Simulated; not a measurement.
# H_O in Ga2O3 (R-3c), charge +1

How does the lattice of Ga2O3 (R-3c) respond to H_O at charge +1, and which states lie at the filling edge? The model is a cell of 80 host atoms with 1 O taken out and 1 H put in.

Calculated with an electronic-structure code; plane-wave PAW DFT, PBEsol; relaxation and single points of a defect supercell at fixed charge in a uniform background.

## 1. Set-up

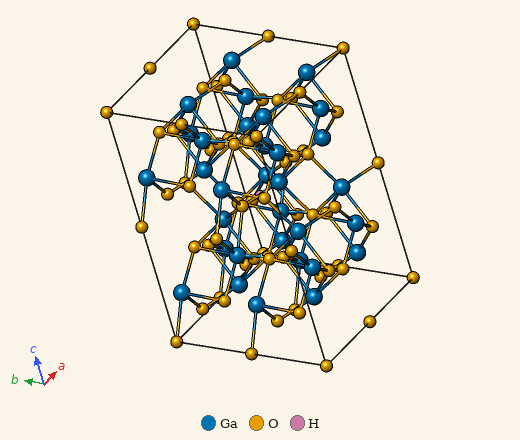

The starting structure, seen slightly off an axis (gallium blue, oxygen orange, hydrogen pink). Bonds to atoms that aren't drawn are left out. H lies hidden behind other atoms in this view. Some periodic images of atoms are drawn too.

The cell holds 80 atoms: 32 Ga, 47 O and 1 H. Its edges and angles: a = 10.665 Å, b = 10.665 Å, c = 10.665 Å, α = 55.9°, β = 55.9°, γ = 55.9°. It derives from Ga2O3 (space group R-3c). Nearest the centre at fractional (0.625, 0.276, 0.474): H48 at 0.00 Å, Ga1 at 1.93 Å, Ga42 at 1.93 Å, Ga53 at 2.08 Å, Ga54 at 2.08 Å, O80 at 2.62 Å, O19 at 2.62 Å, O15 at 2.72 Å. The cell carries charge +1.

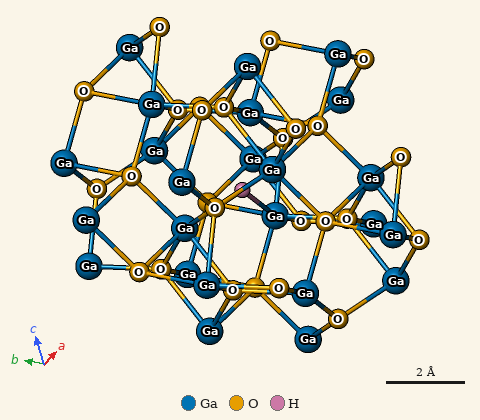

The atoms within 5 Å of the centre.

Coordinates:

```xyz
80
Lattice="5.0010 2.8873 8.9658 -5.0010 2.8873 8.9658 0.0000 -5.7747 8.9658" Properties=species:S:1:pos:R:3 pbc="T T T"
Ga    0.0000    0.0000   11.5084
Ga    0.0000    0.0000    8.6647
Ga    0.0000    0.0000    1.9403
Ga    0.0000    0.0000    4.7840
O     0.7571    1.5760    5.6036
O     0.9863   -1.4437    5.6036
O    -1.7434   -0.1323    5.6036
O    -0.7571   -1.5760    7.8451
O     1.7434    0.1323    7.8451
O    -0.9863    1.4437    7.8451
Ga    0.0000   -2.8873   15.9913
Ga    0.0000   -2.8873   13.1476
Ga    0.0000   -2.8873    6.4232
Ga    0.0000   -2.8873    9.2670
O     0.7571   -1.3114   10.0866
O     0.9863   -4.3310   10.0866
O    -1.7434   -3.0197   10.0866
O    -0.7571   -4.4633   12.3280
O     1.7434   -2.7550   12.3280
O    -0.9863   -1.4437   12.3280
Ga   -2.5005    1.4437   15.9913
Ga   -2.5005    1.4437   13.1476
Ga   -2.5005    1.4437    6.4232
Ga   -2.5005    1.4437    9.2670
O    -1.7434    3.0197   10.0866
O    -1.5142    0.0000   10.0866
O    -4.2439    1.3114   10.0866
O    -3.2576   -0.1323   12.3280
O    -0.7571    1.5760   12.3280
O    -3.4868    2.8873   12.3280
Ga   -2.5005   -1.4437   20.4742
Ga   -2.5005   -1.4437   17.6305
Ga   -2.5005   -1.4437   10.9061
Ga   -2.5005   -1.4437   13.7499
O    -1.7434    0.1323   14.5695
O    -1.5142   -2.8873   14.5695
O    -4.2439   -1.5760   14.5695
O    -3.2576   -3.0197   16.8109
O    -0.7571   -1.3114   16.8109
O    -3.4868    0.0000   16.8109
Ga    2.5005    1.4437   15.9913
Ga    2.5005    1.4437   13.1476
Ga    2.5005    1.4437    6.4232
Ga    2.5005    1.4437    9.2670
O     3.2576    3.0197   10.0866
O     3.4868    0.0000   10.0866
O     0.7571    1.3114   10.0866
H     1.7434   -0.1323   12.3280
O     4.2439    1.5760   12.3280
O     1.5142    2.8873   12.3280
Ga    2.5005   -1.4437   20.4742
Ga    2.5005   -1.4437   17.6305
Ga    2.5005   -1.4437   10.9061
Ga    2.5005   -1.4437   13.7499
O     3.2576    0.1323   14.5695
O     3.4868   -2.8873   14.5695
O     0.7571   -1.5760   14.5695
O     1.7434   -3.0197   16.8109
O     4.2439   -1.3114   16.8109
O     1.5142    0.0000   16.8109
Ga    0.0000    2.8873   20.4742
Ga    0.0000    2.8873   17.6305
Ga    0.0000    2.8873   10.9061
Ga    0.0000    2.8873   13.7499
O     0.7571    4.4633   14.5695
O     0.9863    1.4437   14.5695
O    -1.7434    2.7550   14.5695
O    -0.7571    1.3114   16.8109
O     1.7434    3.0197   16.8109
O    -0.9863    4.3310   16.8109
Ga    0.0000    0.0000   24.9572
Ga    0.0000    0.0000   22.1134
Ga    0.0000    0.0000   15.3891
Ga    0.0000    0.0000   18.2328
O     0.7571    1.5760   19.0524
O     0.9863   -1.4437   19.0524
O    -1.7434   -0.1323   19.0524
O    -0.7571   -1.5760   21.2938
O     1.7434    0.1323   21.2938
O    -0.9863    1.4437   21.2938
```

Known beforehand: the electronic dielectric constant, (4.48, 4.48, 4.34), and the static one, (13.08, 13.08, 18.82), from a response run on this crystal (DFPT, PBEsol) at that run's own cell.

The cell's shortest repeat is 10.0 Å.

## 2. Relaxing the atoms, PBEsol

Random displacements of about 0.05 Å break the site symmetry at the start, so that the relaxation can reach a distorted minimum if there is one. Forces are taken at one point at (¼, ¼, ¼). The cell holds 1 electron fewer than the neutral one, with a uniform background that keeps it neutral on the whole.

The input, qp1.relax/input.yaml:

```yaml
crystal:
  lattice:
    - [2.50051634, 1.4436738, 4.48291352]
    - [-2.50051634, 1.4436738, 4.48291352]
    - [0.0, -2.88734754, 4.48291354]
  atoms:
    - { symbol: Ga, position: [0.85572467, 0.85572467, 0.85572467] }
    - { symbol: Ga, position: [0.64427533, 0.64427533, 0.64427533] }
    - { symbol: Ga, position: [0.14427533, 0.14427533, 0.14427533] }
    - { symbol: Ga, position: [0.35572467, 0.35572467, 0.35572467] }
    - { symbol: O, position: [0.75, 0.4472156, 0.0527844] }
    - { symbol: O, position: [0.4472156, 0.0527844, 0.75] }
    - { symbol: O, position: [0.0527844, 0.75, 0.4472156] }
    - { symbol: O, position: [0.25, 0.5527844, 0.9472156] }
    - { symbol: O, position: [0.9472156, 0.25, 0.5527844] }
    - { symbol: O, position: [0.5527844, 0.9472156, 0.25] }
  supercell: [2, 2, 2]
  defects: [{ substitution: { at: 47, symbol: H } }]
total_charge: 1
basis:
  ecutwfc: 420
  xc_grid: 2
hamiltonian:
  xc: pbesol
  pseudopotentials: { kind: paw, paw: { folder: soft_1 }, xc_functional: pbe }
kpoints:
  mp_grid: { grid: [1, 1, 1], shift: [0.25, 0.25, 0.25] }
scf:
  occupations: { method: fixed }
  max_iter: 100
output:
  forces: true
  charged_corrections:
    epsilon: [4.48, 4.48, 4.34]
    static_epsilon: [13.08, 13.08, 18.82]
relax:
  f_tol: 0.02
  max_steps: 80
  random_displacement: { amplitude: 0.05, seed: 7354 }
checkpoint:
  write: "../qp1.relax.run"
  compress: false
  write_wavefunctions: true
  write_every: 100000
```

Started as:

```
$ dft run input.yaml --threads 4 --pin off --max-ram 15073MiB --backend cpu --events-out ev --progress --plain --runs-dir out
```

Numbers of over 12 decimals in the logs are rounded to 6 here.

What it wrote:

```text
[... repeated set-up lines and file paths are left out, and long positions are rounded to six places ...]
Engine: dft, aarch64-unknown-linux-gnu
Pseudopotentials: kind: paw
Pseudopotential: Ga, paw, valence charge 13, recommended cutoff 420 eV (normal), soft_1/Ga.paw
Pseudopotential: O, paw, valence charge 6, recommended cutoff 420 eV (normal), soft_1/O.paw
Pseudopotential: H, paw, valence charge 1, recommended cutoff 420 eV (normal), soft_1/H.paw
Functional definition: PBEsol
  exchange = pbesol_x
  correlation = pbesol_c
Crystal: 80 atoms, lattice volume = 776.784 Å³
Basis set: ecut = 420 eV, 15215 PW (Γ), exchange–correlation on 144×144×144 points (8 copies of the dense FFT grid, shifted against one another)
Bands: 429, of which v1, the nominal top of the filled ones, is band 349 counted from 1 (348 counted from 0)
Symmetry: 1 space group operations
k-points: 1
Non-local potential: Ga, projectors of the file, l = 0: 2, l = 1: 2, l = 2: 3, l = 3: 1
Non-local potential: O, projectors of the file, l = 0: 2, l = 1: 2, l = 2: 1
Non-local potential: H, projectors of the file, l = 0: 2, l = 1: 1
PAW form: soft (Blöchl's): semilocal exchange-correlation on the pseudo side does not see the compensation charge
PAW frozen core: Ga, regenerated for the run's functional, and the local potential with it (the file was generated under x = pbe(κ = 0.804, μ = 0.219515), c = pbe(β = 0.066725))
PAW frozen core: O, regenerated for the run's functional, and the local potential with it (the file was generated under x = pbe(κ = 0.804, μ = 0.219515), c = pbe(β = 0.066725))
PAW one-centre angular grid: Ga, 590 points (default); XC on 64 Gauss nodes
PAW one-centre angular grid: O, 110 points (default); XC on 64 Gauss nodes
PAW one-centre angular grid: H, 110 points (default); XC on 64 Gauss nodes
Initial density: superposition of atomic densities (chi_scale 0.1, normalization cell, long waves kept (reshape's long-wave potential 0.37 eV rms))
Initial wavefunctions: pseudopotential atomic-orbital guess
Functional: x = pbesol(κ = 0.804, μ = 0.123457), c = pbesol(β = 0.046)
SCF iter   1: F=—  HF=-146215.337350 eV  |F-HF|=—  |Δ(HF+E_count)|=         —  Δρ=1.25e-1  dr2=5.08e1  ethr=3.10e-3  ⟨swp⟩=4.0  Hψ=1173  notcnv=0  defer=76
preconditioner: auto → Resta (q_TF=auto, 2.680 Å⁻¹)  ε∞=4.4  [insulator: Δε(μ)=2.999 eV  Ē_g=18.953 eV  n_scr=276 (ndim 8)  ℏωp=35.2 eV  f_vac=0.000  ε∞_Penn≈4.4]
SCF iter   2: F=—  HF=-146201.541178 eV  |F-HF|=—  |Δ(HF+E_count)|=    1.38e1  Δρ=5.66e-2  dr2=1.13e1  ethr=3.10e-3  ⟨swp⟩=2.0  Hψ=772  notcnv=0  defer=76
SCF iter   3: F=—  HF=-146196.834622 eV  |F-HF|=—  |Δ(HF+E_count)|=    4.71e0  Δρ=1.55e-2  dr2=1.27e0  ethr=1.62e-3  ⟨swp⟩=2.0  Hψ=659  notcnv=0  defer=77
SCF iter   4: F=—  HF=-146196.075898 eV  |F-HF|=—  |Δ(HF+E_count)|=   7.59e-1  Δρ=4.56e-3  dr2=1.36e-1  ethr=1.82e-4  ⟨swp⟩=2.0  Hψ=657  notcnv=0  defer=78
SCF iter   5: F=—  HF=-146196.181059 eV  |F-HF|=—  |Δ(HF+E_count)|=   1.05e-1  Δρ=2.85e-3  dr2=4.30e-2  ethr=1.94e-5  ⟨swp⟩=2.0  Hψ=703  notcnv=0  defer=78
SCF iter   6: F=—  HF=-146196.186034 eV  |F-HF|=—  |Δ(HF+E_count)|=   4.98e-3  Δρ=4.89e-4  dr2=1.63e-3  ethr=6.16e-6  ⟨swp⟩=2.0  Hψ=770  notcnv=0  defer=78
SCF iter   7: F=—  HF=-146196.186701 eV  |F-HF|=—  |Δ(HF+E_count)|=   6.66e-4  Δρ=3.53e-4  dr2=7.70e-4  ethr=2.33e-7  ⟨swp⟩=2.0  Hψ=704  notcnv=0  defer=78
SCF iter   8: F=—  HF=-146196.186553 eV  |F-HF|=—  |Δ(HF+E_count)|=   1.47e-4  Δρ=9.26e-5  dr2=5.93e-5  ethr=1.10e-7  ⟨swp⟩=2.0  Hψ=702  notcnv=0  defer=76
SCF iter   9: F=-146196.186569 eV  HF=-146196.186569 eV  |F-HF|=1.82e-7  |Δ(HF+E_count)|=   1.62e-5  Δρ=2.47e-5  dr2=4.45e-6  ethr=1.43e-9  ⟨swp⟩=4.0  Hψ=1355  notcnv=0
SCF 1 converged in 9 iterations: F = -146196.186569 eV  dr2 = 4.45e-6
  greatest PAW one-centre occupation: 0.998 electrons in one spin orbital (limit 2), on the Ga atom at site 1 (counted from 0), in its partial waves of l = 2
relax step   1: F+E_penalty+E_count = -146196.18656913 eV  Δ(F+E_penalty+E_count) = +0.000e0 eV  max|allowed force component| = 1.677e0 eV/Å  Δτ_max = 0.0000 Å  (9 SCF iters, dr2 threshold 1.00e-5 eV, accepted)
[... the SCF cycles and remarks between the steps are left out from here to the last step ...]
relax step   2: F+E_penalty+E_count = -146197.93757380 eV  Δ(F+E_penalty+E_count) = -1.751e0 eV  max|allowed force component| = 9.275e-1 eV/Å  Δτ_max = 0.1357 Å  (6 SCF iters, dr2 threshold 1.00e-4 eV, accepted)
relax step   3: F+E_penalty+E_count = -146198.42852955 eV  Δ(F+E_penalty+E_count) = -4.910e-1 eV  max|allowed force component| = 3.672e-1 eV/Å  Δτ_max = 0.1078 Å  (6 SCF iters, dr2 threshold 5.38e-5 eV, accepted)
relax step   4: F+E_penalty+E_count = -146198.53394405 eV  Δ(F+E_penalty+E_count) = -1.054e-1 eV  max|allowed force component| = 5.910e-2 eV/Å  Δτ_max = 0.0477 Å  (6 SCF iters, dr2 threshold 2.11e-5 eV, accepted)
SCF iter   1: F=—  HF=-146198.538254 eV  |F-HF|=—  |Δ(HF+E_count)|=         —  Δρ=1.39e-3  dr2=4.87e-3  ethr=8.89e-6  ⟨swp⟩=5.0  Hψ=983  notcnv=0  defer=78
SCF iter   2: F=—  HF=-146198.536887 eV  |F-HF|=—  |Δ(HF+E_count)|=   1.37e-3  Δρ=6.85e-4  dr2=1.17e-3  ethr=6.98e-7  ⟨swp⟩=2.0  Hψ=765  notcnv=0  defer=78
SCF iter   3: F=—  HF=-146198.536679 eV  |F-HF|=—  |Δ(HF+E_count)|=   2.09e-4  Δρ=1.06e-4  dr2=7.38e-5  ethr=1.68e-7  ⟨swp⟩=2.0  Hψ=657  notcnv=0  defer=78
SCF iter   4: F=—  HF=-146198.535903 eV  |F-HF|=—  |Δ(HF+E_count)|=   7.76e-4  Δρ=4.38e-5  dr2=1.35e-5  ethr=1.06e-8  ⟨swp⟩=2.0  Hψ=701  notcnv=0  defer=76
SCF iter   5: F=—  HF=-146198.535904 eV  |F-HF|=—  |Δ(HF+E_count)|=   1.20e-6  Δρ=1.98e-5  dr2=2.66e-6  ethr=1.93e-9  ⟨swp⟩=2.0  Hψ=673  notcnv=0  defer=76
SCF iter   6: F=—  HF=-146198.535904 eV  |F-HF|=—  |Δ(HF+E_count)|=   6.41e-8  Δρ=5.46e-6  dr2=2.57e-7  ethr=3.81e-10  ⟨swp⟩=2.0  Hψ=701  notcnv=0  defer=76
SCF iter   7: F=-146198.535904 eV  HF=-146198.535904 eV  |F-HF|=4.57e-9  |Δ(HF+E_count)|=   2.58e-8  Δρ=1.54e-6  dr2=2.16e-8  ethr=1.43e-11  ⟨swp⟩=3.0  Hψ=1131  notcnv=0
SCF 5 converged in 7 iterations: F = -146198.535904 eV  dr2 = 2.16e-8
relax step   5: F+E_penalty+E_count = -146198.53590384 eV  Δ(F+E_penalty+E_count) = -1.960e-3 eV  max|allowed force component| = 1.805e-2 eV/Å  Δτ_max = 0.0094 Å  (7 SCF iters, accepted)
NSCF: frozen V_eff on 1 k-points
the band table was solved once a step of the walk had ended and its energy, with any forces and stress, was formed, with the checks that follow a solve (1627 applications of the Hamiltonian). They found nothing against the state; [...]
SCF converged after 7 iterations
Free energy (F): -146198.535904 eV
Harris-Foulkes:  -146198.535904 eV  (|F-HF|=4.57e-9)
Internal energy: -146198.535904 eV  (E = F + TS)
E sigma→0 (E₀):  -146198.535904 eV
Fermi energy:    8.749891 eV
--- Per-component energies (eV) ---
  E_band       = -137.950576
  E_kinetic    = 11530.433964
  E_local      = -51590.632628  (includes V_loc(G=0)·N_el)
  E_nonlocal   = -266.397838
  E_hartree    = 30918.599952
  E_xc         = -5294.391484
  E_vxc        = -6020.640942  (∫ρ·V_xc dr)
  E_paw        = -70171.358242  (= ΣΔE_a)
  E_vpaw       = -15627.939872  (= ΣTr[D̂ρ^β])
  E_aug_tail   = 0.029743  (compensation charges beyond the density's cutoff)
  E_ewald      = -61354.093235
  E_core_change = 29.273864  (= ΣΔE_core)
  E_smearing   = -0.000000  (= −TS)
  E_closure    = 0.000000  (closes the sum)
  E_deformation_potential = 18.449773  (in the stress; not in F)
  Σ components = -146198.535904   (vs F -146198.535904, Δ=0.00e0)
--- Forces (eV/Å), atoms counted from 1 ---
  atom   1  Ga    -0.00596200    -0.00189530     0.00929114
  atom   2  Ga    -0.00476152     0.00417810    -0.01065126
  [... 12 atoms left out ...]
  atom  15  O      0.00510161    -0.00202533     0.00588658
  [... 3 atoms left out ...]
  atom  19  O      0.00145508     0.00674678    -0.00170443
  [... 22 atoms left out ...]
  atom  42  Ga     0.00161382    -0.01517989    -0.00667577
  [... 5 atoms left out ...]
  atom  48  H      0.00190357     0.00890301     0.00652037
  [... 4 atoms left out ...]
  atom  53  Ga    -0.00641714     0.00482534     0.00029752
  atom  54  Ga    -0.00065677    -0.00120750     0.00429434
  atom  55  O      0.00266371    -0.00622015    -0.00160317
  [... 1 atom left out ...]
  atom  57  O      0.00352410     0.00093294    -0.00597684
  [... 22 atoms left out ...]
  atom  80  O      0.00539562    -0.00521527     0.00239495
  max |Σ_I F_I| component: 1.13e-5 eV/Å
--- Charged-cell corrections in eV (Makov–Payne, q = +1.000 e, ε = [13.080, 13.080, 18.820]) ---
  F (periodic)     = -146198.535904  (uncorrected; the corrections below are reported, never added to it)
  E_corr1          = +0.153049  (monopole, q²α_M/2ε̄L, of the cell on which ε is isotropic)
  F Makov-Payne    = -146198.382854  (F + E_corr1; no measured alignment; for a localised charge, not one spread in a band: unchecked)
  no potential alignment in this run, which stands beside a crystal: run the host's input off dft write-host-input, and read the two finished runs by dft place-levels (neither reads a slab, a wire or a sheet, whose cell leaves a vacuum)
--- Band table (eV) ---
  k-point 0: bands = ["-9.9552", "-9.4978", "-9.1986", "-9.1629", [... 421 left out ...] "20.5043", "20.5725", "20.5904", "20.6199"]
--- Relaxed structure (5 steps of the walk, 5 accepted, 0 SCFs on fresh bases) ---
  F+E_penalty+E_count = -146198.53590384 eV   max|allowed force component| = 1.805e-2 eV/Å
  atoms:
    - { symbol: Ga, position: [0.424193, 0.430330, 0.423980] }
    - { symbol: Ga, position: [0.321946, 0.321385, 0.320800] }
    [... 12 atoms left out ...]
    - { symbol: O, position: [0.379720, 0.222472, 0.526529] }
    [... 3 atoms left out ...]
    - { symbol: O, position: [0.479354, 0.127055, 0.768111] }
    [... 22 atoms left out ...]
    - { symbol: Ga, position: [0.827319, 0.326001, 0.319422] }
    [... 5 atoms left out ...]
    - { symbol: H, position: [0.625418, 0.301282, 0.448721] }
    [... 4 atoms left out ...]
    - { symbol: Ga, position: [0.568488, 0.059157, 0.579941] }
    - { symbol: Ga, position: [0.682816, 0.169982, 0.690630] }
    - { symbol: O, position: [0.871560, 0.223458, 0.527376] }
    [... 1 atom left out ...]
    - { symbol: O, position: [0.530023, 0.371893, 0.717655] }
    [... 22 atoms left out ...]
    - { symbol: O, position: [0.771884, 0.981928, 0.622709] }
```

Wall time 1.9 min (4 threads of Arm Neoverse V1, shared host); peak memory 2.2 GiB; 6.9 min of CPU time.

The steps of the relaxation:

```
step  energy less that of the first step (eV)  largest force component (eV/Å)
   1                                   0.0000                          1.6765
   2                                  -1.7510                          0.9275
   3                                  -2.2420                          0.3672
   4                                  -2.3474                          0.0591
   5                                  -2.3493                          0.0181
```

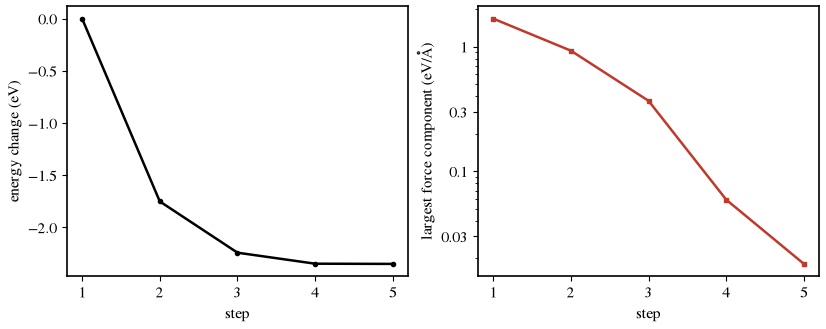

Energy and largest force along the relaxation.

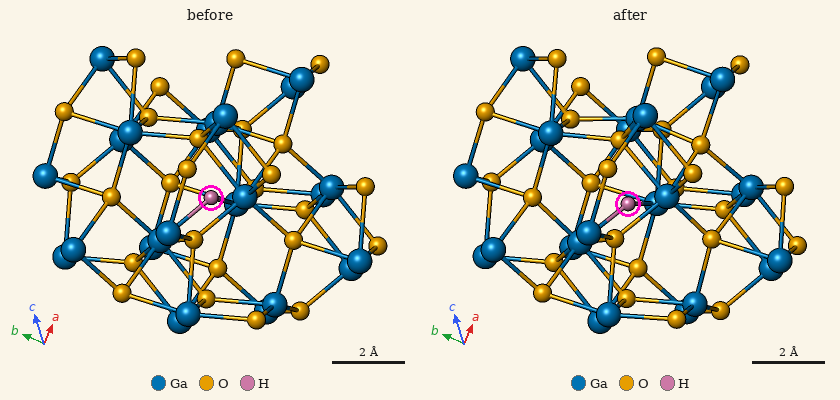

Before and after: the atoms that start within 5 Å of the centre. H48, which moves most, is ringed if it is among them.

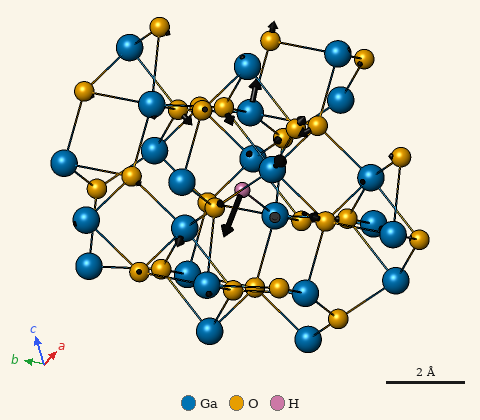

Displacements in the relaxation from the typed sites near the centre, exaggerated, the mean shift taken out; the longest in the cell stands for 0.25 Å.

The atoms that moved most (Å, from the sites as typed, ahead of the random displacement, the mean shift of all atoms taken out):

```
atom      dx      dy      dz  length
 H48  -0.127   0.217  -0.001   0.251
Ga53   0.042  -0.093  -0.084   0.132
Ga54   0.059  -0.082   0.083   0.131
 O80  -0.069   0.024   0.008   0.074
 O19   0.014   0.070  -0.010   0.072
 O46  -0.046  -0.007   0.054   0.071
 O57   0.029   0.036  -0.054   0.071
Ga42   0.002   0.042   0.051   0.066
```

The largest force component ends at 0.0181 eV/Å, within the tolerance of 0.02 eV/Å. The energy fell by 2.35 eV, counted from the randomly displaced start.

Neighbours of H48 at the end:

```csv
atom,distance (Å)
Ga1,1.867
Ga42,1.873
Ga53,2.398
Ga54,2.398
O47,2.693
O66,2.696
O15,2.741
O55,2.744
O19,2.773
O80,2.773
O29,2.804
```

(Part 1 of 2 ends here.)

[Logs are printed without paths, hosts, clocks, repeated set-up lines and the standing remarks that a program may print on its own settings, such as how far it seeks lower states.]

[Hosts, paths, dates, database ids (printed as entryN), source tags and the programs' standing remarks are cut or masked in the printed files.]

[A defect's name tells the site on which it was built; relaxed atoms can leave that site.]

[For some hosts the program warned that the k-mesh of the response run may be too coarse for force constants and the static dielectric constant; such warnings are not shown here.]
